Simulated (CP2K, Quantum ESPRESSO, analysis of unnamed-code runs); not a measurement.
# Ag_Cl in AgCl (Fm-3m): how far do the levels depend on the basis and the functional? (CP2K)

Question: at which Fermi levels does Ag_Cl in AgCl (Fm-3m) change its charge, and how much of the answer depends on the basis and the functional? The model is a cell of 64 host atoms with 1 Cl taken out and 1 Ag put in.

Method: CP2K Gaussian and plane waves DFT, PBEsol, SR-DZVP basis, GTH potentials; charged supercells in a uniform background, point-charge correction with alignment at far sites; energies and band edges count from a defect-free reference that was run again at each level, in CP2K 2026.2.

### Step 1. The structure

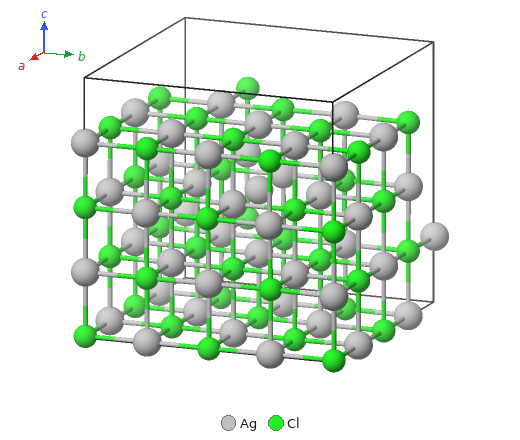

Start, viewed slightly off an axis; silver light grey, chlorine green. Some periodic images of atoms are drawn too.

The cell holds 64 atoms: 33 Ag and 31 Cl. Cell: a = 11.091 Å, b = 11.091 Å, c = 11.091 Å, α = 90.0°, β = 90.0°, γ = 90.0°. It derives from AgCl (space group Fm-3m). Nearest the centre at fractional (0.252, 0.501, 0.497): Ag31 at 0.00 Å, Ag19 at 2.73 Å, Ag28 at 2.74 Å, Ag57 at 2.74 Å, Ag12 at 2.76 Å, Ag25 at 2.76 Å, Ag27 at 2.77 Å, Cl30 at 3.86 Å.

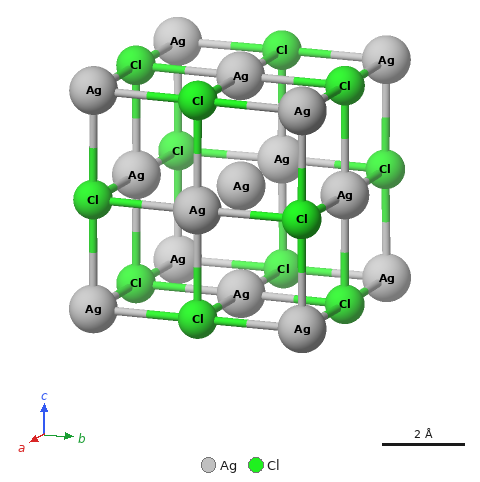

The atoms within 5 Å of the centre.

Screening for the image-charge correction: ε∞ = 5.53, ε0 = 12.62, from a response run on this crystal (DFPT, PBEsol, Quantum ESPRESSO) at that run's own cell.

The cell's shortest repeat is 11.1 Å.

The lattice is that of the generated start and is not relaxed at this level, so the cell is under some stress. The defect cells started from host positions that belonged to a slightly different cell and were relaxed from there (far atoms can keep part of that offset, which is not corrected); the defect-free reference was therefore run again, with its atoms relaxed in this cell from the symmetric sites after random displacements of about 0.02 Å, and all energies, band edges, site potentials and the largest displacements by state count from it. The distances above are those of the first positions.

### Step 2. Band edges

Levels are counted from the valence top, which comes from the defect-free supercell, zone centre alone; the energy of the host comes from the defect-free supercell at the defects' own k-points, so that the host's part of the sampling error cancels.

The reference run again (same program, basis, grids and k-point as the defect cells; input and log not shown here) gives a total energy of -45206.885 eV, 0.169 eV below the mismatched cell, a highest filled level at 3.646 eV and a lowest empty one at 4.294 eV on its own zero.

The gap at this level is 0.65 eV.

Test of the sampling: at the zone centre alone the host's energy lies under 1 meV an atom below its value on a dense mesh of the primitive cell, both taken in plane waves, close enough for the relaxations.

### Step 3. Relaxing each charge state

Each state starts from the atoms near the defect displaced at random, so that no symmetry of the ideal site is imposed. An odd electron count needs spin polarisation, and the total moment is held fixed to keep the state apart from its neighbours in spin. Charge 0 is shown in full.

The input, defect.inp:

```
&GLOBAL
  PROJECT defect
  RUN_TYPE GEO_OPT
  PRINT_LEVEL LOW
&END GLOBAL
&FORCE_EVAL
  METHOD QS
  &DFT
    BASIS_SET_FILE_NAME BASIS_MOLOPT
    POTENTIAL_FILE_NAME GTH_POTENTIALS
    &MGRID
      CUTOFF 500
      REL_CUTOFF 45
      NGRIDS 5
    &END MGRID
    &QS
      METHOD GPW
      EPS_DEFAULT 1.0E-10
      EXTRAPOLATION USE_PREV_P
    &END QS
    &SCF
      SCF_GUESS ATOMIC
      EPS_SCF 1.0E-5
      MAX_SCF 150
      ADDED_MOS 16
      CHOLESKY OFF
      EPS_EIGVAL 1.0E-7
      &DIAGONALIZATION ON
        ALGORITHM STANDARD
      &END DIAGONALIZATION
      &MIXING ON
        METHOD BROYDEN_MIXING
        ALPHA 0.4
        BETA 1.5
        NBUFFER 8
      &END MIXING
      &SMEAR ON
        METHOD FERMI_DIRAC
        ELECTRONIC_TEMPERATURE [K] 116.045
      &END SMEAR
    &END SCF
    &XC
      &XC_FUNCTIONAL
        &GGA_X_PBE_SOL
        &END GGA_X_PBE_SOL
        &GGA_C_PBE_SOL
        &END GGA_C_PBE_SOL
      &END XC_FUNCTIONAL
    &END XC
    &PRINT
      &KPOINTS ON
      &END KPOINTS
      &MULLIKEN ON
        &EACH
          QS_SCF 0
          GEO_OPT 0
          CELL_OPT 0
          MD 0
        &END EACH
        ADD_LAST NUMERIC
      &END MULLIKEN
      &MO ON
        ENERGIES T
        OCCUPATION_NUMBERS T
        &EACH
          QS_SCF 0
          GEO_OPT 0
          CELL_OPT 0
          MD 0
        &END EACH
        ADD_LAST NUMERIC
      &END MO
      &E_DENSITY_CUBE ON
        STRIDE 2 2 2
        &EACH
          QS_SCF 0
          GEO_OPT 0
          CELL_OPT 0
          MD 0
        &END EACH
        ADD_LAST NUMERIC
      &END E_DENSITY_CUBE
      &V_HARTREE_CUBE ON
        STRIDE 2 2 2
        &EACH
          QS_SCF 0
          GEO_OPT 0
          CELL_OPT 0
          MD 0
        &END EACH
        ADD_LAST NUMERIC
      &END V_HARTREE_CUBE
    &END PRINT
  &END DFT
  &SUBSYS
    &CELL
      A 11.0906520000 0.0000000000 0.0000000000
      B 0.0000000000 11.0906520000 0.0000000000
      C 0.0000000000 0.0000000000 11.0906520000
      PERIODIC XYZ
    &END CELL
    &COORD
      Ag  0.0438229375 0.0180297969 0.0290985938
      Ag  0.0640309375 2.7849077969 2.7644475938
      Ag  2.8136699375 0.0472757969 2.7889425938
      Ag  2.7771179375 2.8090207969 0.0430585938
      Cl  0.0602969375 0.0231147969 2.7912705937
      Cl  0.0313919375 2.7469407969 0.0263825938
      Cl  2.8059409375 0.0480647969 0.0312495938
      Cl  2.7912664110 2.7844458480 2.8402164291
      Ag  0.0294409375 0.0237657969 5.5293245938
      Ag  0.0435299375 2.7709917969 8.2638285938
      Ag  2.7900839375 0.0381287969 8.2860275938
      Ag  2.8107606128 2.7788439781 5.5863095730
      Cl  0.0231669375 0.0149027969 8.2662595938
      Cl  0.0813552289 2.7673840949 5.4731178923
      Cl  2.7739929375 0.0348267969 5.5452265937
      Cl  2.7399662597 2.7812127519 8.2544642538
      Ag  0.0214379375 5.5131997969 0.0409815938
      Ag  0.0274909375 8.2835237969 2.8091945938
      Ag  2.7230843153 5.5811633801 2.7663133659
      Ag  2.7731639375 8.3009027969 0.0399725938
      Cl  0.0256788785 5.5117820001 2.7969582285
      Cl  0.0244009375 8.2965447969 0.0654285937
      Cl  2.7571619375 5.5468537969 0.0603855938
      Cl  2.7594282354 8.3145262324 2.7551164297
      Ag  0.0713897456 5.4913661040 5.5680989965
      Ag  0.0122979375 8.2705737969 8.3052805938
      Ag  2.8116712302 5.5121995287 8.2919205512
      Ag  2.8168647102 8.2629652983 5.5595075374
      Cl  0.0180361576 5.5073486195 8.2703674865
      Cl  0.0365994265 8.2033562120 5.5281912698
      Ag  2.8134916909 5.5293744165 5.4770470923
      Cl  2.7605540856 8.3237903093 8.2499871958
      Ag  5.5391269375 0.0268297969 0.0455345938
      Ag  5.5623519375 2.7819337969 2.7879555938
      Ag  8.3135789375 0.0551277969 2.7623685937
      Ag  8.2733069375 2.7997367969 0.0289195938
      Cl  5.5534249375 0.0344267969 2.7928205938
      Cl  5.5273259375 2.7949757969 0.0479165938
      Cl  8.2738709375 0.0373557969 0.0201745938
      Cl  8.3146649375 2.8002087969 2.7655005937
      Ag  5.5252279375 0.0190527969 5.5376105938
      Ag  5.5451539375 2.7819487969 8.2931535938
      Ag  8.2859159375 0.0399637969 8.2629335938
      Ag  8.3052729375 2.7566427969 5.5266375937
      Cl  5.5503339375 0.0484117969 8.2839775938
      Cl  5.5698449107 2.7806140176 5.5003582602
      Cl  8.2881549375 0.0401547969 5.5159525937
      Cl  8.2997929375 2.8018537969 8.2867165938
      Ag  5.5209869375 5.5330677969 0.0349505938
      Ag  5.5215879375 8.2784517969 2.7911035938
      Ag  8.2563739375 5.5552147969 2.7782015937
      Ag  8.2776049375 8.3009567969 0.0295085938
      Cl  5.5251005077 5.4832091731 2.7525956955
      Cl  5.5286839375 8.2684977969 0.0175565938
      Cl  8.2851099375 5.5569657969 0.0124235938
      Cl  8.2520939375 8.3027407969 2.7895505938
      Ag  5.5422704967 5.5308340574 5.5798653965
      Ag  5.5128079375 8.2808287969 8.2861835938
      Ag  8.2648859375 5.5389977969 8.2766665938
      Ag  8.2929139375 8.2591487969 5.5258105938
      Cl  5.5284413048 5.4958423383 8.2561325327
      Cl  5.5159181691 8.2503741914 5.5322445666
      Cl  8.2754609375 5.4873137969 5.5452835938
      Cl  8.2662439375 8.2750677969 8.2620795938
    &END COORD
    &KIND Ag
      BASIS_SET DZVP-MOLOPT-SR-GTH-q11
      POTENTIAL GTH-PBE-q11
    &END KIND
    &KIND Cl
      BASIS_SET DZVP-MOLOPT-SR-GTH-q7
      POTENTIAL GTH-PBE-q7
    &END KIND
    &PRINT
      &ATOMIC_COORDINATES ON
      &END ATOMIC_COORDINATES
      &CELL ON
      &END CELL
    &END PRINT
  &END SUBSYS
  &PRINT
    &FORCES ON
    &END FORCES
  &END PRINT
&END FORCE_EVAL
&MOTION
  &GEO_OPT
    OPTIMIZER BFGS
    MAX_ITER 80
    MAX_FORCE [eV*angstrom^-1] 0.04
    RMS_FORCE [eV*angstrom^-1] 0.04
    MAX_DR 5.0E-2
    RMS_DR 3.0E-2
  &END GEO_OPT
  &PRINT
    &TRAJECTORY ON
    &END TRAJECTORY
    &CELL ON
    &END CELL
    &FORCES ON
    &END FORCES
    &RESTART OFF
    &END RESTART
    &RESTART_HISTORY OFF
    &END RESTART_HISTORY
  &END PRINT
&END MOTION
```

Started as:

```sh
$ OMP_NUM_THREADS=1 cp2k.psmp -i defect.inp -o defect.out
```

Numbers of over 12 decimals in the logs are rounded to 6 here.

The log of the run:

```text
CP2K| version string:                                       CP2K version 2026.2
 CP2K| Input file name                                                defect.inp

[...]
GLOBAL| Basis set file name                                        BASIS_MOLOPT
 GLOBAL| Potential file name                                      GTH_POTENTIALS
[...]
GLOBAL| Project name                                                     defect
 GLOBAL| Run type                                                        GEO_OPT
[...]
GLOBAL| Total number of message passing processes                             1
 GLOBAL| Number of threads for this process                                    1
[...]
CELL| Volume [angstrom^3]:                                          1364.178608
 CELL| Vector a [angstrom]:      11.091     0.000     0.000   |a| =    11.090652
 CELL| Vector b [angstrom]:       0.000    11.091     0.000   |b| =    11.090652
 CELL| Vector c [angstrom]:       0.000     0.000    11.091   |c| =    11.090652
 CELL| Angle (b,c), alpha [degree]:                                    90.000000
 CELL| Angle (a,c), beta  [degree]:                                    90.000000
 CELL| Angle (a,b), gamma [degree]:                                    90.000000
 CELL| Numerically orthorhombic:                                             YES
 CELL| Periodicity                                                           XYZ

[...]
TOTAL NUMBERS AND MAXIMUM NUMBERS

  Total number of            - Atomic kinds:                                   2
                             - Atoms:                                         64
                             - Shell sets:                                    64
                             - Shells:                                       386
                             - Primitive Cartesian functions:                289
                             - Cartesian basis functions:                   1424
                             - Spherical basis functions:                   1228

  Maximum angular momentum of- Orbital basis functions:                        3
                             - Local part of the GTH pseudopotential:          0
                             - Non-local part of the GTH pseudopotential:      4

 MODULE QUICKSTEP: ATOMIC COORDINATES IN ANGSTROM

   Atom Kind Element         X             Y             Z       Z(eff)     Mass
[... as in the input ...]

 SCF PARAMETERS         Density guess:                                    ATOMIC
                        --------------------------------------------------------
                        max_scf:                                             150
                        max_scf_history:                                       0
                        max_diis:                                              4
                        --------------------------------------------------------
                        eps_scf:                                        1.00E-05
                        eps_scf_history:                                0.00E+00
                        eps_diis:                                       1.00E-01
                        eps_eigval:                                     1.00E-07
                        --------------------------------------------------------
                        level_shift [a.u.]:                             0.000000
                        added MOs                                        16    0
                        --------------------------------------------------------
                        Mixing method:                            BROYDEN_MIXING
                                                charge density mixing in g-space
                        --------------------------------------------------------
                        Smear method:                                FERMI_DIRAC
                        Electronic temperature [K]:                        116.0
                        Electronic temperature [a.u.]:                  3.67E-04
                        Accuracy threshold:                             1.00E-10
                        --------------------------------------------------------
                        No outer SCF

 BFGS| Use rational function optimization for step estimation:                NO
 BFGS| Use model Hessian for initial guess:                                  YES
 BFGS| Restart Hessian:                                                       NO
 BFGS| Trust radius:                                                       0.472

[...]
***                     STARTING GEOMETRY OPTIMIZATION                      ***
 ***                                   BFGS                                  ***
[...]
Extrapolation method: initial_guess

 Number of electrons:                                                        580
 Number of occupied orbitals:                                                290
 Number of molecular orbitals:                                               306

 Number of orbital functions:                                               1228
 Number of independent orbital functions:                                   1228

 SCF WAVEFUNCTION OPTIMIZATION

  Step     Update method    Convergence         Total energy    Change
[...]
OPT| RMS step size is converged                                             YES
 OPT|
 OPT| Maximum gradient                                              0.0007156756
 OPT| Convergence limit for maximum gradient                        0.0007778762
 OPT| Maximum gradient is converged                                          YES
 OPT|
 OPT| RMS gradient                                                  0.0002972447
 OPT| Convergence limit for RMS gradient                            0.0007778762
 OPT| RMS gradient is converged                                              YES
 OPT| **************************************************************************

[...]
***                    GEOMETRY OPTIMIZATION COMPLETED                      ***
[...]
write_final_structure: Optimization converged, writing XYZ file gladly:
  defect-FINAL-1_3.xyz

 write_final_structure: Optimization converged, writing CIF file gladly:
  defect-FINAL-1_3.cif

 write_final_structure: Done!

                    Reevaluating energy at the minimum

 Extrapolation method: previous_p

 Number of electrons:                                                        580
 Number of occupied orbitals:                                                290
 Number of molecular orbitals:                                               306

 Number of orbital functions:                                               1228
 Number of independent orbital functions:                                   1228

 SCF WAVEFUNCTION OPTIMIZATION

  Step     Update method    Convergence         Total energy    Change
  ------------------------------------------------------------------------------
     1 Broy./Diag. 0.40E+00     0.00006397     -1683.3012309105 -1.68E+03
     2 Broy./Diag. 0.40E+00     0.00001471     -1683.3012001568  3.08E-05
     3 Broy./Diag. 0.40E+00     0.00002447     -1683.3012329135 -3.28E-05
     4 Broy./Diag. 0.40E+00     0.00001114     -1683.3012500596 -1.71E-05
     5 Broy./Diag. 0.40E+00     0.00000332     -1683.3012470615  3.00E-06

  *** SCF run converged in     5 steps ***

  Electronic density on regular grids:       -579.9999999976        0.0000000024
  Core density on regular grids:              579.9999999295       -0.0000000705
  Total charge density on r-space grids:       -0.0000000680
  Total charge density g-space grids:          -0.0000000680

  Overlap energy of the core charge distribution:               1.48707e-08
  Self energy of the core charge distribution:              -3021.275054
  Core Hamiltonian energy:                                    912.757382
  Hartree energy:                                             703.581332
  Exchange-correlation energy:                               -278.364908
  Electronic entropic energy:                                  -0.000000
  Fermi energy:                                                 0.172724

  Total energy:                                             -1683.301247
  Total energy (extrapolated to T->0):                      -1683.301247

 MO| EIGENVALUES AND OCCUPATION NUMBERS
 MO|
 MO|  Index      Eigenvalue [a.u.]        Eigenvalue [eV]             Occupation
 [... lower levels ...]
 MO|    281               0.131813               3.586822               2.000000
 MO|    282               0.133655               3.636937               2.000000
 MO|    283               0.133803               3.640968               2.000000
 MO|    284               0.133830               3.641692               2.000000
 MO|    285               0.134085               3.648636               2.000000
 MO|    286               0.134164               3.650794               2.000000
 MO|    287               0.134184               3.651328               2.000000
 MO|    288               0.134469               3.659076               2.000000
 MO|    289               0.134522               3.660522               2.000000
 MO|    290               0.136209               3.706442               2.000000
[...]
MO|    302               0.267804               7.287306               0.000000
 MO|    303               0.267973               7.291921               0.000000
 MO|    304               0.284505               7.741769               0.000000
 MO|    305               0.284775               7.749129               0.000000
 MO|    306               0.284894               7.752349               0.000000
 MO| Sum:                                                             580.000000
 MO| E(Fermi):            0.172724 a.u.          4.700070 eV
 MO| Band gap:            0.047978 a.u.          1.305544 eV

 The electron density is written in Cube    file format to the file:

 defect-ELECTRON_DENSITY-1_3.cube

 !-----------------------------------------------------------------------------!
                     Mulliken Population Analysis

 #  Atom  Element  Kind  Atomic population                           Net charge
       1     Ag       1         10.753026                              0.246974
       2     Ag       1         10.772579                              0.227421
       3     Ag       1         10.764373                              0.235627
       4     Ag       1         10.767260                              0.232740
       5     Cl       2          7.239465                             -0.239465
       6     Cl       2          7.239543                             -0.239543
       7     Cl       2          7.228021                             -0.228021
       8     Cl       2          7.213556                             -0.213556
       9     Ag       1         10.761407                              0.238593
      10     Ag       1         10.771447                              0.228553
[...]
60     Ag       1         10.763729                              0.236271
      61     Cl       2          7.213713                             -0.213713
      62     Cl       2          7.213975                             -0.213975
      63     Cl       2          7.228917                             -0.228917
      64     Cl       2          7.239313                             -0.239313
 # Total charge                            580.000000                 -0.000000

 !-----------------------------------------------------------------------------!

 ENERGY| Total FORCE_EVAL ( QS ) energy [hartree]          -1683.301247
```

It took 12 min on 1 thread of Arm Neoverse V1, shared host; peak memory 2.5 GiB.

The steps and moves of this run count from the displaced start.

[end of part 1 of 2]

[Logs are printed without paths, hosts, clocks, repeated set-up lines and the standing remarks that a program may print on its own settings, such as how far it seeks lower states.]

[Hosts, paths, dates, database ids (printed as entryN), source tags and the programs' standing remarks are cut or masked in the printed files.]

[For some hosts the program warned that the k-mesh of the response run may be too coarse for force constants and the static dielectric constant; such warnings are not shown here.]

[Charge tables in the logs are Mulliken or Hirshfeld populations, whose sizes and signs can differ; where basis functions stand at a vacancy, SIESTA counts their charge against the missing atom's valence.]

[In relaxation paths of CP2K, step 0 can be the structure after the first move, since the trajectory file begins there, and the last row can be the final structure solved once more.]

[This study's Quantum ESPRESSO runs used version 7.5.]
